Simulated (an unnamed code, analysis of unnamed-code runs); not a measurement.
# A hop of Lu in SrMg2Sb2 (P-3m1), charge −1

How high is the barrier when Lu changes place in SrMg2Sb2 (P-3m1)? The case: Lu_Mg exchanging with V_Mg, charge −1, in a cell of 40 host atoms with 1 site emptied and Lu put on another atom's site.

Method: plane-wave PAW DFT, PBEsol; nudged elastic band between two relaxed defect structures at fixed charge in a uniform background, in the unnamed code.

## 1. The starting structure

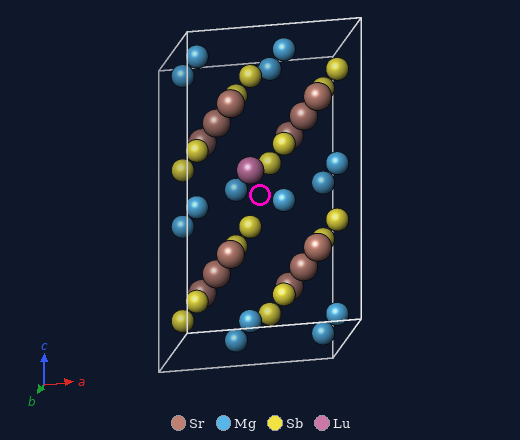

The starting structure, seen from a free direction (strontium pink, magnesium blue, antimony yellow, lutetium pink). A ring marks the middle of the ideal hop wherever no atom is near it. Some periodic images of atoms are drawn too.

The cell holds 39 atoms: 8 Sr, 14 Mg, 16 Sb and 1 Lu. Its edges and angles: a = 9.392 Å, b = 9.392 Å, c = 15.497 Å, α = 90.0°, β = 90.0°, γ = 120.0°. It derives from SrMg2Sb2 (space group P-3m1). Nearest the centre at fractional (0.250, 0.500, 0.750): Lu8 at 1.68 Å, Sb19 at 2.34 Å, Sb9 at 2.34 Å, Mg17 at 3.72 Å, Mg37 at 3.72 Å, Mg26 at 3.72 Å, Mg7 at 3.72 Å, Sb29 at 4.06 Å. The cell carries charge −1.

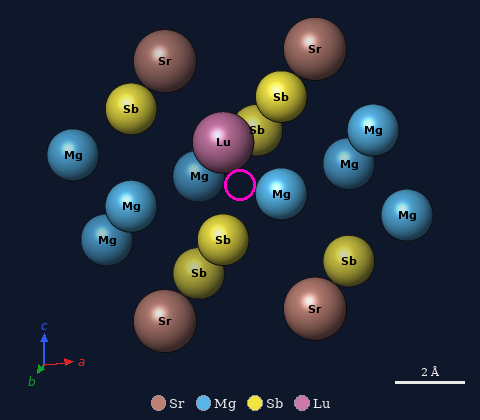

The atoms within 5 Å of the centre. A ring marks the middle of the ideal hop wherever no atom is near it.

The cell's shortest repeat is 9.4 Å.

## 2. Relaxation of the start point, charge −1

A barrier is counted from a minimum, so both ends are relaxed first. Small random displacements break the symmetry of the ideal sites, so that the defect can distort if it gains by it. The charge of −1 is set by the electron count, and a uniform background keeps the cell neutral.

Contents of qm1.start/input.yaml:

```yaml
crystal:
  lattice:
    - [9.39231078, 0.0, 0.0]
    - [-4.69615539, 8.13397974, 0.0]
    - [0.0, 0.0, 15.49729781]
  atoms:
    - { symbol: Sr, position: [0.0, 0.0, 0.0] }
    - { symbol: Mg, position: [0.33333333, 0.16666667, 0.18580912] }
    - { symbol: Mg, position: [0.16666667, 0.33333333, 0.31419088] }
    - { symbol: Sb, position: [0.16666667, 0.33333333, 0.12697103] }
    - { symbol: Sb, position: [0.33333333, 0.16666667, 0.37302897] }
    - { symbol: Sr, position: [0.0, 0.0, 0.5] }
    - { symbol: Mg, position: [0.33333333, 0.16666667, 0.68580912] }
    - { symbol: Lu, position: [0.16666667, 0.33333333, 0.81419088] }
    - { symbol: Sb, position: [0.16666667, 0.33333333, 0.62697103] }
    - { symbol: Sb, position: [0.33333333, 0.16666667, 0.87302897] }
    - { symbol: Sr, position: [0.0, 0.5, 0.0] }
    - { symbol: Mg, position: [0.33333333, 0.66666667, 0.18580912] }
    - { symbol: Mg, position: [0.16666667, 0.83333333, 0.31419088] }
    - { symbol: Sb, position: [0.16666667, 0.83333333, 0.12697103] }
    - { symbol: Sb, position: [0.33333333, 0.66666667, 0.37302897] }
    - { symbol: Sr, position: [0.0, 0.5, 0.5] }
    - { symbol: Mg, position: [0.16666667, 0.83333333, 0.81419088] }
    - { symbol: Sb, position: [0.16666667, 0.83333333, 0.62697103] }
    - { symbol: Sb, position: [0.33333333, 0.66666667, 0.87302897] }
    - { symbol: Sr, position: [0.5, 0.0, 0.0] }
    - { symbol: Mg, position: [0.83333333, 0.16666667, 0.18580912] }
    - { symbol: Mg, position: [0.66666667, 0.33333333, 0.31419088] }
    - { symbol: Sb, position: [0.66666667, 0.33333333, 0.12697103] }
    - { symbol: Sb, position: [0.83333333, 0.16666667, 0.37302897] }
    - { symbol: Sr, position: [0.5, 0.0, 0.5] }
    - { symbol: Mg, position: [0.83333333, 0.16666667, 0.68580912] }
    - { symbol: Mg, position: [0.66666667, 0.33333333, 0.81419088] }
    - { symbol: Sb, position: [0.66666667, 0.33333333, 0.62697103] }
    - { symbol: Sb, position: [0.83333333, 0.16666667, 0.87302897] }
    - { symbol: Sr, position: [0.5, 0.5, 0.0] }
    - { symbol: Mg, position: [0.83333333, 0.66666667, 0.18580912] }
    - { symbol: Mg, position: [0.66666667, 0.83333333, 0.31419088] }
    - { symbol: Sb, position: [0.66666667, 0.83333333, 0.12697103] }
    - { symbol: Sb, position: [0.83333333, 0.66666667, 0.37302897] }
    - { symbol: Sr, position: [0.5, 0.5, 0.5] }
    - { symbol: Mg, position: [0.83333333, 0.66666667, 0.68580912] }
    - { symbol: Mg, position: [0.66666667, 0.83333333, 0.81419088] }
    - { symbol: Sb, position: [0.66666667, 0.83333333, 0.62697103] }
    - { symbol: Sb, position: [0.83333333, 0.66666667, 0.87302897] }
total_charge: -1
basis:
  ecutwfc: 420
  xc_grid: 2
hamiltonian:
  xc: pbesol
kpoints:
  mp_grid: { grid: [1, 1, 1] }
scf:
  occupations: { method: fixed }
  max_iter: 150
output:
  forces: true
relax:
  f_tol: 0.015
  max_steps: 70
  random_displacement: { amplitude: 0.03, seed: 1728 }
```

On the command line:

```bash
> dft run input.yaml --threads 4 --pin off --max-ram 7536MiB --backend cpu --events-out ev --progress --plain --runs-dir out
```

Numbers of over 12 decimals in the logs are rounded to 6 here.

The program printed:

```text
[... repeated set-up lines and file paths are left out, and long positions are rounded to six places ...]
The last accepted step is kept in <dir> (removed where the run ends without a failure and the disk answers)
Engine: dft, x86_64-unknown-linux-gnu
Pseudopotentials: kind: paw
Pseudopotential: Sr, paw, valence charge 10, recommended cutoff 420 eV (normal), Sr.paw
Pseudopotential: Mg, paw, valence charge 10, recommended cutoff 420 eV (normal), Mg.paw
Pseudopotential: Sb, paw, valence charge 15, recommended cutoff 420 eV (normal), Sb.paw
Pseudopotential: Lu, paw, valence charge 25, recommended cutoff 420 eV (normal), Lu.paw
Functional definition: PBEsol
  exchange = pbesol_x
  correlation = pbesol_c
Crystal: 39 atoms, lattice volume = 1183.945 Å³
Basis set: ecut = 420 eV, 23175 PW (Γ), exchange–correlation on 128×128×216 points (8 copies of the dense FFT grid, shifted against one another)
Bands: 292, of which v1, the nominal top of the filled ones, is band 243 counted from 1 (242 counted from 0)
Symmetry: 1 space group operations
k-points: 1
Non-local potential: Sr, projectors of the file, l = 0: 3, l = 1: 2, l = 2: 2
Non-local potential: Mg, projectors of the file, l = 0: 3, l = 1: 2, l = 2: 1
Non-local potential: Sb, projectors of the file, l = 0: 2, l = 1: 2, l = 2: 2, l = 3: 2
Non-local potential: Lu, projectors of the file, l = 0: 3, l = 1: 2, l = 2: 2, l = 3: 3
PAW form: soft (Blöchl's): semilocal exchange-correlation on the pseudo side does not see the compensation charge
PAW frozen core: Sr, regenerated for the run's functional, and the local potential with it (the file was generated under x = pbe(κ = 0.804, μ = 0.219515), c = pbe(β = 0.066725))
PAW frozen core: Mg, regenerated for the run's functional, and the local potential with it (the file was generated under x = pbe(κ = 0.804, μ = 0.219515), c = pbe(β = 0.066725))
PAW frozen core: Sb, regenerated for the run's functional, and the local potential with it (the file was generated under x = pbe(κ = 0.804, μ = 0.219515), c = pbe(β = 0.066725))
PAW frozen core: Lu, regenerated for the run's functional, and the local potential with it (the file was generated under x = pbe(κ = 0.804, μ = 0.219515), c = pbe(β = 0.066725))
PAW one-centre angular grid: Sr, 110 points (default); XC on 64 Gauss nodes
PAW one-centre angular grid: Mg, 110 points (default); XC on 64 Gauss nodes
PAW one-centre angular grid: Sb, 590 points (default); XC on 64 Gauss nodes
PAW one-centre angular grid: Lu, 590 points (default); XC on 64 Gauss nodes
Initial density: superposition of atomic densities (neutral atoms scaled as one to the charged cell's electrons: chi_scale 0, normalization atom), corrected by the library's trained network
Initial wavefunctions: pseudopotential atomic-orbital guess
Functional: x = pbesol(κ = 0.804, μ = 0.123457), c = pbesol(β = 0.046)
SCF iter   1: F=—  HF=-171859.486814 eV  |F-HF|=—  |Δ(HF+E_count)|=         —  Δρ=7.54e-3  dr2=7.12e-1  ethr=1.77e-3  ⟨swp⟩=7.0  Hψ=1076  notcnv=0  defer=46
preconditioner: auto → Resta (q_TF=auto, 2.352 Å⁻¹)  ε∞=4.7  [insulator: Δε(μ)=0.276 eV  Ē_g=6.652 eV  n_scr=250 (ndim 8)  ℏωp=12.9 eV  f_vac=0.029  ε∞_Penn≈4.7]
SCF iter   2: F=—  HF=-171859.284598 eV  |F-HF|=—  |Δ(HF+E_count)|=   2.02e-1  Δρ=3.16e-3  dr2=1.70e-1  ethr=1.46e-4  ⟨swp⟩=4.0  Hψ=569  notcnv=0  defer=46
SCF iter   3: F=—  HF=-171859.260253 eV  |F-HF|=—  |Δ(HF+E_count)|=   2.43e-2  Δρ=1.87e-3  dr2=4.97e-2  ethr=3.51e-5  ⟨swp⟩=4.0  Hψ=611  notcnv=0  defer=47
SCF iter   4: F=—  HF=-171859.225917 eV  |F-HF|=—  |Δ(HF+E_count)|=   3.43e-2  Δρ=7.33e-4  dr2=1.05e-2  ethr=1.02e-5  ⟨swp⟩=4.0  Hψ=802  notcnv=0  defer=47
SCF iter   5: F=—  HF=-171859.225231 eV  |F-HF|=—  |Δ(HF+E_count)|=   6.86e-4  Δρ=2.38e-4  dr2=1.26e-3  ethr=2.16e-6  ⟨swp⟩=2.0  Hψ=555  notcnv=0  defer=47
SCF iter   6: F=—  HF=-171859.226599 eV  |F-HF|=—  |Δ(HF+E_count)|=   1.37e-3  Δρ=7.72e-5  dr2=1.81e-4  ethr=2.59e-7  ⟨swp⟩=2.0  Hψ=309  notcnv=0  defer=47
SCF iter   7: F=—  HF=-171859.226629 eV  |F-HF|=—  |Δ(HF+E_count)|=   3.01e-5  Δρ=2.90e-5  dr2=2.90e-5  ethr=3.72e-8  ⟨swp⟩=2.0  Hψ=488  notcnv=0  defer=47
SCF iter   8: F=—  HF=-171859.226637 eV  |F-HF|=—  |Δ(HF+E_count)|=   7.84e-6  Δρ=1.29e-5  dr2=1.43e-5  ethr=1.16e-9  ⟨swp⟩=8.0  Hψ=1363  notcnv=0
SCF iter   9: F=-171859.226635 eV  HF=-171859.226637 eV  |F-HF|=1.46e-6  |Δ(HF+E_count)|=   4.61e-7  Δρ=4.94e-6  dr2=1.96e-6  ethr=1.16e-9  ⟨swp⟩=5.0  Hψ=1155  notcnv=0
SCF 1 converged in 9 iterations: F = -171859.226635 eV  dr2 = 1.96e-6
  greatest PAW one-centre occupation: 1.000 electrons in one spin orbital (limit 2), on the Mg atom at site 6 (counted from 0), in its partial waves of l = 0
relax step   1: F+E_penalty+E_count = -171859.22663540 eV  Δ(F+E_penalty+E_count) = +0.000e0 eV  max|allowed force component| = 6.093e-1 eV/Å  Δτ_max = 0.0000 Å  (9 SCF iters, dr2 threshold 5.63e-6 eV, accepted)
[... the SCF cycles and remarks between the steps are left out from here to the last step ...]
relax step   2: F+E_penalty+E_count = -171859.68724054 eV  Δ(F+E_penalty+E_count) = -4.606e-1 eV  max|allowed force component| = 6.467e-1 eV/Å  Δτ_max = 0.1909 Å  (7 SCF iters, dr2 threshold 2.32e-5 eV, accepted)
relax step   3: F+E_penalty+E_count = -171859.79878692 eV  Δ(F+E_penalty+E_count) = -1.115e-1 eV  max|allowed force component| = 1.560e-1 eV/Å  Δτ_max = 0.0948 Å  (6 SCF iters, dr2 threshold 2.61e-5 eV, accepted)
relax step   4: F+E_penalty+E_count = -171859.82826436 eV  Δ(F+E_penalty+E_count) = -2.948e-2 eV  max|allowed force component| = 5.201e-2 eV/Å  Δτ_max = 0.1140 Å  (7 SCF iters, dr2 threshold 1.52e-6 eV, accepted)
relax step   5: F+E_penalty+E_count = -171859.83546947 eV  Δ(F+E_penalty+E_count) = -7.205e-3 eV  max|allowed force component| = 4.214e-2 eV/Å  Δτ_max = 0.0520 Å  (8 SCF iters, accepted)
SCF iter   1: F=—  HF=-171859.838742 eV  |F-HF|=—  |Δ(HF+E_count)|=         —  Δρ=9.24e-4  dr2=9.42e-3  ethr=2.20e-5  ⟨swp⟩=8.0  Hψ=546  notcnv=0  defer=47
SCF iter   2: F=—  HF=-171859.836933 eV  |F-HF|=—  |Δ(HF+E_count)|=   1.81e-3  Δρ=4.51e-4  dr2=2.14e-3  ethr=1.94e-6  ⟨swp⟩=3.0  Hψ=557  notcnv=0  defer=47
SCF iter   3: F=—  HF=-171859.836597 eV  |F-HF|=—  |Δ(HF+E_count)|=   3.37e-4  Δρ=1.28e-4  dr2=2.22e-4  ethr=4.41e-7  ⟨swp⟩=3.0  Hψ=481  notcnv=0  defer=47
SCF iter   4: F=—  HF=-171859.836548 eV  |F-HF|=—  |Δ(HF+E_count)|=   4.89e-5  Δρ=5.03e-5  dr2=5.64e-5  ethr=4.56e-8  ⟨swp⟩=3.0  Hψ=659  notcnv=0  defer=47
SCF iter   5: F=—  HF=-171859.837788 eV  |F-HF|=—  |Δ(HF+E_count)|=   1.24e-3  Δρ=2.26e-5  dr2=5.71e-6  ethr=1.16e-8  ⟨swp⟩=3.0  Hψ=486  notcnv=0  defer=44
SCF iter   6: F=—  HF=-171859.837786 eV  |F-HF|=—  |Δ(HF+E_count)|=   2.52e-6  Δρ=1.00e-5  dr2=1.33e-6  ethr=1.17e-9  ⟨swp⟩=3.0  Hψ=672  notcnv=0  defer=44
SCF iter   7: F=—  HF=-171859.837786 eV  |F-HF|=—  |Δ(HF+E_count)|=   3.90e-7  Δρ=2.98e-6  dr2=1.80e-7  ethr=2.74e-10  ⟨swp⟩=2.0  Hψ=478  notcnv=0  defer=44
SCF iter   8: F=-171859.837786 eV  HF=-171859.837786 eV  |F-HF|=1.12e-8  |Δ(HF+E_count)|=   6.21e-8  Δρ=1.21e-6  dr2=2.88e-8  ethr=2.06e-11  ⟨swp⟩=6.0  Hψ=1158  notcnv=0
SCF 6 converged in 8 iterations: F = -171859.837786 eV  dr2 = 2.88e-8
relax step   6: F+E_penalty+E_count = -171859.83778606 eV  Δ(F+E_penalty+E_count) = -2.317e-3 eV  max|allowed force component| = 1.395e-2 eV/Å  Δτ_max = 0.0293 Å  (8 SCF iters, accepted)
SCF converged after 8 iterations
Free energy (F): -171859.837786 eV
Harris-Foulkes:  -171859.837786 eV  (|F-HF|=1.12e-8)
Internal energy: -171859.837786 eV  (E = F + TS)
E sigma→0 (E₀):  -171859.837786 eV
Fermi energy:    7.243796 eV
--- Per-component energies (eV) ---
  E_band       = -8832.908492
  E_kinetic    = 6813.790254
  E_local      = -67009.776414  (includes V_loc(G=0)·N_el)
  E_nonlocal   = 9402.000023
  E_hartree    = 26968.079921
  E_xc         = -4208.197996
  E_vxc        = -3640.798501  (∫ρ·V_xc dr)
  E_paw        = -104380.457164  (= ΣΔE_a)
  E_vpaw       = -8334.288355  (= ΣTr[D̂ρ^β])
  E_aug_tail   = -0.000036  (compensation charges beyond the density's cutoff)
  E_ewald      = -39453.677105
  E_core_change = 8.400731  (= ΣΔE_core)
  E_smearing   = -0.000000  (= −TS)
  E_closure    = -0.000000  (closes the sum)
  E_deformation_potential = -13.056770  (in the stress; not in F)
  Σ components = -171859.837786   (vs F -171859.837786, Δ=0.00e0)
--- Forces (eV/Å), atoms counted from 1 ---
  atom   1  Sr    -0.00352116     0.00050320     0.00773282
  atom   2  Mg    -0.00966198    -0.00107338     0.01015382
  atom   3  Mg     0.00372666    -0.00182038    -0.01202685
  atom   4  Sb    -0.00108514    -0.01390414     0.00547043
  atom   5  Sb    -0.00214079     0.00182762    -0.00665548
  atom   6  Sr     0.00000971    -0.00304176     0.00990608
  atom   7  Mg    -0.00235475    -0.00005547     0.00528872
  atom   8  Lu     0.00151430    -0.00162979     0.00035576
  atom   9  Sb     0.00137707     0.00413108    -0.00401343
  atom  10  Sb     0.00525602    -0.00002985    -0.00812952
  atom  11  Sr     0.00316447    -0.00104913     0.00105776
  atom  12  Mg    -0.00249985    -0.00608826     0.00149969
  atom  13  Mg    -0.00503607     0.00490941    -0.00639300
  atom  14  Sb    -0.00831093     0.00433657    -0.00245912
  atom  15  Sb    -0.00041628    -0.00889363    -0.00503071
  atom  16  Sr     0.00476329     0.00215598    -0.00468618
  atom  17  Mg    -0.00104406    -0.00097409     0.00142808
  atom  18  Sb     0.00158819     0.00256768     0.00244672
  atom  19  Sb     0.00126909     0.01395133    -0.00344468
  atom  20  Sr     0.00006136    -0.01389451     0.00671310
  atom  21  Mg     0.00664203    -0.00103060     0.00618202
  atom  22  Mg    -0.00174409     0.00072379    -0.00246665
  atom  23  Sb     0.00113368     0.00966436     0.01008593
  atom  24  Sb     0.00536488     0.00239958    -0.00504383
  atom  25  Sr    -0.00013778     0.00067951    -0.00483053
  atom  26  Mg     0.00156880    -0.00243749     0.00728454
  atom  27  Mg     0.00088399     0.00101587    -0.01126898
  atom  28  Sb    -0.00075954     0.00932369     0.01348670
  atom  29  Sb    -0.00242105    -0.00193336    -0.00692557
  atom  30  Sr    -0.00614427    -0.00174149    -0.00013374
  atom  31  Mg     0.00034377     0.00268613     0.00369641
  atom  32  Mg     0.00703789     0.00316803    -0.00477895
  atom  33  Sb     0.00792673     0.00550210    -0.00024191
  atom  34  Sb     0.00310108     0.00122435    -0.00821638
  atom  35  Sr    -0.00705789     0.00100563    -0.00454930
  atom  36  Mg    -0.00291242    -0.00743441     0.00837273
  atom  37  Mg     0.00087486    -0.00158739     0.00035113
  atom  38  Sb     0.00061187     0.00222177     0.00039471
  atom  39  Sb    -0.00097361    -0.00543865    -0.00057769
  max |Σ_I F_I| component: 6.01e-5 eV/Å
--- Relaxed structure (6 steps of the walk, 6 accepted, 0 SCFs on fresh bases) ---
  F+E_penalty+E_count = -171859.83778606 eV   max|allowed force component| = 1.395e-2 eV/Å
  atoms:
    - { symbol: Sr, position: [-0.001339, -0.002704, -0.000936] }
    - { symbol: Mg, position: [0.332221, 0.168321, 0.191666] }
    - { symbol: Mg, position: [0.164848, 0.330535, 0.314989] }
    - { symbol: Sb, position: [0.164398, 0.329035, 0.127058] }
    - { symbol: Sb, position: [0.334730, 0.167152, 0.375480] }
    - { symbol: Sr, position: [-0.000995, -0.000978, 0.503509] }
    - { symbol: Mg, position: [0.323312, 0.160035, 0.678663] }
    - { symbol: Lu, position: [0.178732, 0.358178, 0.809886] }
    - { symbol: Sb, position: [0.167333, 0.335454, 0.624476] }
    - { symbol: Sb, position: [0.328971, 0.168780, 0.863624] }
    - { symbol: Sr, position: [-0.008793, 0.501253, 0.003238] }
    - { symbol: Mg, position: [0.332767, 0.665750, 0.182593] }
    - { symbol: Mg, position: [0.168490, 0.836434, 0.314489] }
    - { symbol: Sb, position: [0.169034, 0.838435, 0.124669] }
    - { symbol: Sb, position: [0.332847, 0.666316, 0.367097] }
    - { symbol: Sr, position: [0.008382, 0.505299, 0.505411] }
    - { symbol: Mg, position: [0.172992, 0.817625, 0.806111] }
    - { symbol: Sb, position: [0.162717, 0.833178, 0.624013] }
    - { symbol: Sb, position: [0.335974, 0.672442, 0.899641] }
    - { symbol: Sr, position: [0.505826, 0.012271, 0.005979] }
    - { symbol: Mg, position: [0.835748, 0.168371, 0.191566] }
    - { symbol: Mg, position: [0.666354, 0.333553, 0.320095] }
    - { symbol: Sb, position: [0.667474, 0.335466, 0.134380] }
    - { symbol: Sb, position: [0.831538, 0.167159, 0.375304] }
    - { symbol: Sr, position: [0.492837, -0.013824, 0.509680] }
    - { symbol: Mg, position: [0.836062, 0.160090, 0.678751] }
    - { symbol: Mg, position: [0.666831, 0.334350, 0.806695] }
    - { symbol: Sb, position: [0.665058, 0.330687, 0.622495] }
    - { symbol: Sb, position: [0.839182, 0.168936, 0.863755] }
    - { symbol: Sr, position: [0.509756, 0.501245, 0.003167] }
    - { symbol: Mg, position: [0.835807, 0.672195, 0.189672] }
    - { symbol: Mg, position: [0.667156, 0.836530, 0.314276] }
    - { symbol: Sb, position: [0.669050, 0.838505, 0.124392] }
    - { symbol: Sb, position: [0.834153, 0.669397, 0.373707] }
    - { symbol: Sr, position: [0.496364, 0.505441, 0.505464] }
    - { symbol: Mg, position: [0.837497, 0.675470, 0.682378] }
    - { symbol: Mg, position: [0.644412, 0.817816, 0.806362] }
    - { symbol: Sb, position: [0.669640, 0.833108, 0.624333] }
    - { symbol: Sb, position: [0.830751, 0.661731, 0.871111] }
```

The job ended after 43 s (4 threads of Intel Xeon Platinum 8175M at 2.50GHz (Skylake/Cascade Lake), shared host; peak memory 1.5 GiB).

(Continued in part 2 of 3.)

[Logs are printed without paths, hosts, clocks, repeated set-up lines and the standing remarks that a program may print on its own settings, such as how far it seeks lower states.]

[Hosts, paths, dates, database ids (printed as entryN), source tags and the programs' standing remarks are cut or masked in the printed files.]
